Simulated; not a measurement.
# Energies of collinear orders in LaMnO₃

LaMnO₃ in the trigonal space group R3̄c; a = 5.501 Å and c = 13.276 Å. Several collinear patterns were run to self-consistency, and a Heisenberg model was made from the exchange couplings of one of them. Level: PBE+U, with U = 4 eV on Mn d.

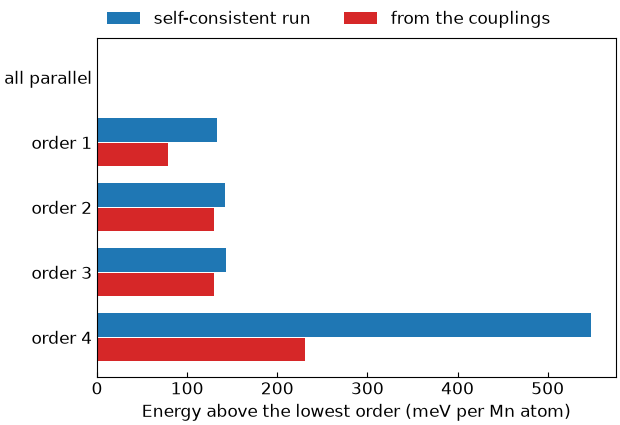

The table tells how many Mn neighbours at a given distance are antiparallel, for the strongest couplings that tell these orders apart (J in meV). Turning one neighbour from parallel to antiparallel adds 2J to the energy per atom.

| order | of 6 at 3.87 Å (J = 19.4) | of 6 at 5.50 Å (J = 0.11) | of 6 at 7.74 Å (J = 1.13) | of 12 at 11.61 Å (J = −0.08) | self-consistent (meV) | from couplings (meV) |
| --- | --- | --- | --- | --- | --- | --- |
| all parallel | 0 | 0 | 0 | 0 | 0.00 | 0.00 |
| order 1 | 2 | 4 | 0 | 4 | 133.4 | 78.5 |
| order 2 | 3 | 0 | 6 | 6 | 141.7 | 130.0 |
| order 3 | 3 | 4 | 6 | 6 | 143.4 | 130.2 |
| order 4 | 6 | 0 | 0 | 12 | 548.2 | 230.7 |

Of the five collinear orders, the one with all moments parallel is lowest. Order 4 costs the most, 548.2 meV. Other patterns weren't tried. A model of fixed couplings doesn't carry over well here: taken from small rotations in the lowest state, they are off by up to 317.5 meV. This is the order of the calculation; it isn't set against experiment here.

Measured cost of the runs behind these results (PBE+U, spin-polarised, LaMnO3, cutoff 420 eV), all on 4 threads of Arm Neoverse V1, shared host:

| run | atoms | k-mesh | runs | wall time |
| --- | --- | --- | --- | --- |
| SCF | 10 | 8×8×8 | 2 | 31 to 36 s each |
| SCF | 20 | 8×8×4 | 1 | 3.9 min |
| SCF | 20 | 4×8×8 | 1 | 46 s |
| SCF | 20 | 8×4×8 | 1 | 75 s |
| SCF, exchange couplings and bands, from a saved state | 10 | 8×8×8 | 1 | 18 min |

Each time is that of one step. Some steps read the files of earlier runs, which need not all be listed here.
